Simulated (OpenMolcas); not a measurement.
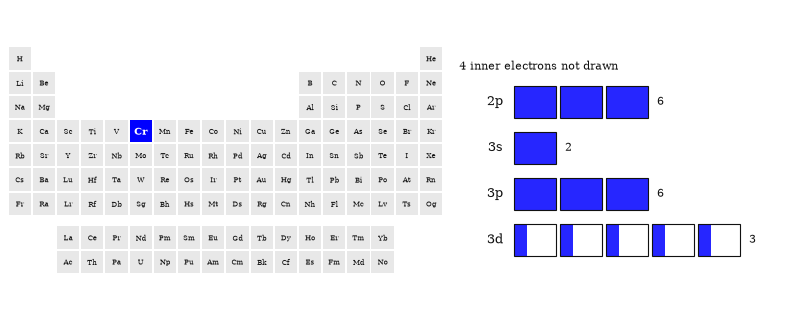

*Left, the place of chromium in the periodic table; right, the outer shells of the leading configuration of the lowest level: a box for each of the 2l + 1 orbitals, shaded by the share of the shell that is filled, with the electron count at the right.*

Run report: Cr³⁺, multiconfigurational calculation

Cr³⁺, among 6 point charges of −1.43 e at 2.02 Å, tetragonal octahedron (D4h), axial distortion 1.03, whose field is part of the energies. Computed at this level: state-averaged SS-CASPT2, IPEA shift 0.25, imaginary shift 0.1 hartree, closed shells 3s 3p correlated, active space 3 electrons in the shell 3d, basis ANO-RCC-VDZP, DKH2 scalar Hamiltonian, spin-orbit coupling by RASSI with atomic mean-field integrals (OpenMolcas).

Input:
```
&GATEWAY
Coord
1

Cr 0.0 0.0 0.0
Basis=ANO-RCC-VDZP
Group=XYZ
NoMove
AngMom=0.0 0.0 0.0
AMFI
XField
3 Angstrom 0
2.020000 0.000000 0.000000 -1.430000
0.000000 2.020000 0.000000 -1.430000
0.000000 0.000000 2.080600 -1.430000
&SEWARD
&RASSCF
FileOrb=start.orb
Symmetry=1
Spin=4
nActEl=3 0 0
Inactive=3 6
Ras2=5 0
CIRoot=10 10 1
SDav=10
CIMx=300
Iter=120 100
PrWF=0.3
OrbListing=Nothing
MaxOrb=0
>>> COPY $Project.JobIph JOB001
&RASSCF
FileOrb=start.orb
Symmetry=1
Spin=2
nActEl=3 0 0
Inactive=3 6
Ras2=5 0
CIRoot=40 40 1
SDav=40
CIMx=300
Iter=120 100
PrWF=0.3
OrbListing=Nothing
MaxOrb=0
>>> COPY $Project.JobIph JOB002
&RASSI
NrOfJobIphs=2 10 40
1 2 3 4 5 6 7 8 9 10
1 2 3 4 5 6 7 8 9 10 11 12 13 14 15 16 17 18 19 20 21 22 23 24 25 26 27
28 29 30 31 32 33 34 35 36 37 38 39 40
IphNames
JOB001
JOB002
EJob
SpinOrbit
DIPRint=1.0
SOCoupling=1000.0
Subsets=2
Property=9
'ANGMOM' 1 'ANGMOM' 2 'ANGMOM' 3 'MLTPL  1' 1 'MLTPL  1' 2 'MLTPL  1' 3
'AMFI' 1 'AMFI' 2 'AMFI' 3
SOProperty=3
'ANGMOM' 1 'ANGMOM' 2 'ANGMOM' 3
>>> COPY JOB001 $Project.JobIph
&CASPT2
Multistate=10 1 2 3 4 5 6 7 8 9 10
NoMult
Frozen=2 3
IPEA=0.25
Imaginary=0.1
MaxIter=60
WThr=0.0 0.3 0.05
PrWF=0.5
NoMix
>>> COPY JOB002 $Project.JobIph
&CASPT2
Multistate=40 1 2 3 4 5 6 7 8 9 10 11 12 13 14 15 16 17 18 19 20 21 22
23 24 25 26 27 28 29 30 31 32 33 34 35 36 37 38 39 40
NoMult
Frozen=2 3
IPEA=0.25
Imaginary=0.1
MaxIter=60
WThr=0.0 0.3 0.05
PrWF=0.5
NoMix
```

The file start.orb holds starting orbitals from an earlier step. A driver script formed the levels outside the program, from RASSI's spin-orbit matrix and the CASPT2 energies (for multi-state variants, the effective Hamiltonian), averaged over the components of each term or state. The log and the time are those of the CASPT2 step.

Run as:
```bash
OMP_NUM_THREADS=1 MOLCAS_MEM=1689 MOLCAS_PROJECT=a pymolcas a.inp > a.log  # once for each step of the input, in one work folder
```

Output (extracts):
```
--- CASPT2 ---
Orbital specifications:
      -----------------------

      Symmetry species                           1   2
                                                ag  au
      Frozen orbitals                            2   3
      Inactive orbitals                          1   3
      Active orbitals                            5   0
      Secondary orbitals                         7  13
      Deleted orbitals                           0   0
      Number of basis functions                 15  19
Type of calculation                        SS-CASPT2
      Fock operator                              state-specific
      IPEA shift                                 0.25
      Real shift                                 0.00
      Imaginary shift                            0.10
      The input orbitals will be transformed to quasi-canonical
Reference energy:       -1054.4571610740
      E2 (Non-variational):      -0.2559245451
      Shift correction:          -0.0000800433
      E2 (Variational):          -0.2560045884
      Total energy:           -1054.7131656624
      Residual norm:              0.0000004696
      Reference weight:           0.95925
      Contributions to the CASPT2 correlation energy
      Active & Virtual Only:         -0.0162856042
      One Inactive Excited:          -0.1113307606
      Two Inactive Excited:          -0.1283081804
Reference energy:       -1054.4427988760
      E2 (Non-variational):      -0.2564540382
      Shift correction:          -0.0000816249
      E2 (Variational):          -0.2565356631
      Total energy:           -1054.6993345391
      Residual norm:              0.0000002127
      Reference weight:           0.95889
      Contributions to the CASPT2 correlation energy
      Active & Virtual Only:         -0.0161935927
      One Inactive Excited:          -0.1117406994
      Two Inactive Excited:          -0.1285197461
::    CASPT2 Root  1     Total energy:  -1054.71316566
::    CASPT2 Root  2     Total energy:  -1054.69933454
::    CASPT2 Root  3     Total energy:  -1054.69933453
::    CASPT2 Root  4     Total energy:  -1054.69616402
::    CASPT2 Root  5     Total energy:  -1054.68777917
::    CASPT2 Root  6     Total energy:  -1054.68777917
::    CASPT2 Root  7     Total energy:  -1054.68791009
::    CASPT2 Root  8     Total energy:  -1054.63161218
::    CASPT2 Root  9     Total energy:  -1054.62874134
::    CASPT2 Root 10     Total energy:  -1054.62874134
--- CASPT2 ---
Orbital specifications:
      -----------------------

      Symmetry species                           1   2
                                                ag  au
      Frozen orbitals                            2   3
      Inactive orbitals                          1   3
      Active orbitals                            5   0
      Secondary orbitals                         7  13
      Deleted orbitals                           0   0
      Number of basis functions                 15  19
Type of calculation                        SS-CASPT2
      Fock operator                              state-specific
      IPEA shift                                 0.25
      Real shift                                 0.00
      Imaginary shift                            0.10
      The input orbitals will be transformed to quasi-canonical
Reference energy:       -1054.3692083654
      E2 (Non-variational):      -0.2676544817
      Shift correction:          -0.0000999666
      E2 (Variational):          -0.2677544483
      Total energy:           -1054.6369628137
      Residual norm:              0.0000004217
      Reference weight:           0.95527
      Contributions to the CASPT2 correlation energy
      Active & Virtual Only:         -0.0206872737
      One Inactive Excited:          -0.1161558755
      Two Inactive Excited:          -0.1308113325
Reference energy:       -1054.3687952517
      E2 (Non-variational):      -0.2671353592
      Shift correction:          -0.0000987852
      E2 (Variational):          -0.2672341444
      Total energy:           -1054.6360293961
      Residual norm:              0.0000003389
      Reference weight:           0.95547
      Contributions to the CASPT2 correlation energy
      Active & Virtual Only:         -0.0205717682
      One Inactive Excited:          -0.1157561882
      Two Inactive Excited:          -0.1308074029
::    CASPT2 Root  1     Total energy:  -1054.63696281
::    CASPT2 Root  2     Total energy:  -1054.63602940
::    CASPT2 Root  3     Total energy:  -1054.63431279
::    CASPT2 Root  4     Total energy:  -1054.63431279
::    CASPT2 Root  5     Total energy:  -1054.63375839
::    CASPT2 Root  6     Total energy:  -1054.63165626
::    CASPT2 Root  7     Total energy:  -1054.62566298
::    CASPT2 Root  8     Total energy:  -1054.62566298
::    CASPT2 Root  9     Total energy:  -1054.62573184
::    CASPT2 Root 10     Total energy:  -1054.60975654
::    CASPT2 Root 11     Total energy:  -1054.60975654
::    CASPT2 Root 12     Total energy:  -1054.60781720
::    CASPT2 Root 13     Total energy:  -1054.60867214
::    CASPT2 Root 14     Total energy:  -1054.60566417
::    CASPT2 Root 15     Total energy:  -1054.60566416
::    CASPT2 Root 16     Total energy:  -1054.60284490
::    CASPT2 Root 17     Total energy:  -1054.60132983
::    CASPT2 Root 18     Total energy:  -1054.59750408
::    CASPT2 Root 19     Total energy:  -1054.59256897
::    CASPT2 Root 20     Total energy:  -1054.59256896
::    CASPT2 Root 21     Total energy:  -1054.59079456
::    CASPT2 Root 22     Total energy:  -1054.59079456
::    CASPT2 Root 23     Total energy:  -1054.58642736
::    CASPT2 Root 24     Total energy:  -1054.59062271
::    CASPT2 Root 25     Total energy:  -1054.58644062
::    CASPT2 Root 26     Total energy:  -1054.58644061
::    CASPT2 Root 27     Total energy:  -1054.57539645
::    CASPT2 Root 28     Total energy:  -1054.57180347
::    CASPT2 Root 29     Total energy:  -1054.53844429
::    CASPT2 Root 30     Total energy:  -1054.53694162
```

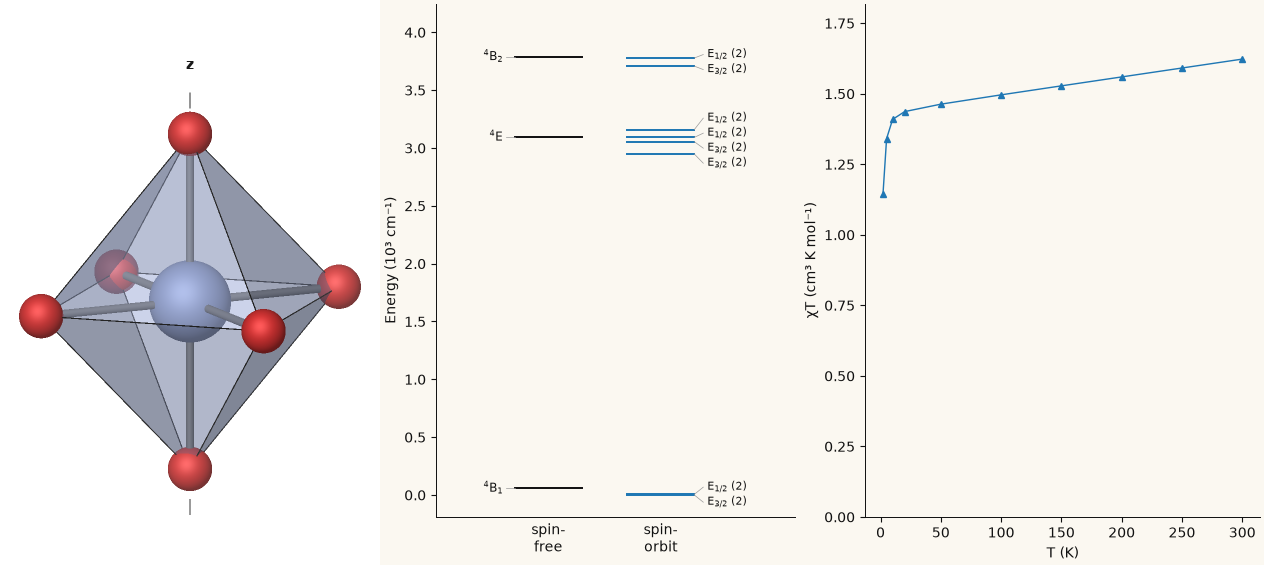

*Cr³⁺ (3d³) among 6 point charges of −1.43 e at 2.02 Å, arranged as: tetragonal octahedron (D4h), axial distortion 1.03, with its levels and susceptibility. Labels give the representation in O, Td, D4 or D3 as the site allows (double group for half-integer spin) where it could be assigned and, in brackets, the degeneracy; spin-free states, where drawn, share the zero of the spin-orbit levels. Powder susceptibility by Van Vleck's formula.*

The ground level is E₃/₂, a Kramers doublet, 100 % from states of spin multiplicity 4. Its principal g values are 1.78, 3.47 and 3.47, easy-plane. The next level lies at 5.1 cm⁻¹ (E₁/₂). The lowest spin-free state is ⁴B₁, from the free-ion F term; of the same spin there follow at 3,040 cm⁻¹ (⁴E) and 3,730 cm⁻¹ (⁴B₂) above it. χT is 1.14 cm³ K mol⁻¹ at 2 K and 1.62 at 300 K, an effective moment of 3.60 μB.

Results in brief:

- outcome: converged
- energy of the lowest spin-free term: −1054.71317 hartree
- energy of the lowest spin-orbit level: −1054.71344 hartree
- CASPT2 correlation energy: −0.2560 hartree
- largest spread among components of a term: 0.0 cm⁻¹
- lowest reference weight: 0.949
- hardware: 1 thread of AMD EPYC (Zen 5), 176 GiB of memory available, shared host
- wall time: 2 s

Notes:

To bear in mind: point charges lack covalency, field too small at true ligand charges.
